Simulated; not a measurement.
# Cu on the Zn site in ZnS: how the atoms around it move

Cu on the Zn site in ZnS, a crystal with space group F4̄3m: charge state +1, in a supercell of 54 atoms whose total spin moment was set to 2 μB. The atoms were relaxed with r²SCAN.

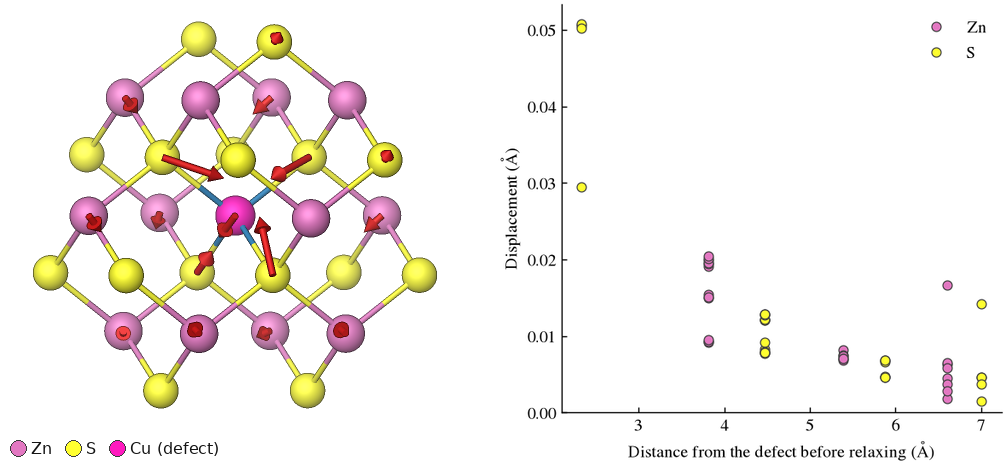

Left: the surroundings of the defect before relaxing, with arrows 30 times as long as the displacements. Right: how far each other atom moves.

The nearest neighbours of the Cu atom are four S. Their distance from it shrinks from 2.33 to 2.29 Å on average. The largest displacement of another atom is 0.05 Å; beyond 5.7 Å, half the shortest distance between a defect and its periodic image, no atom moves by more than 0.02 Å.

Cost of the run (relaxation of atoms, r2SCAN, spin-polarised, Zn26CuS27, 54 atoms, charge +1, k-mesh 1×1×1, cutoff 500 eV): 8.5 min of wall time on 4 threads of Arm Neoverse V1, shared host.
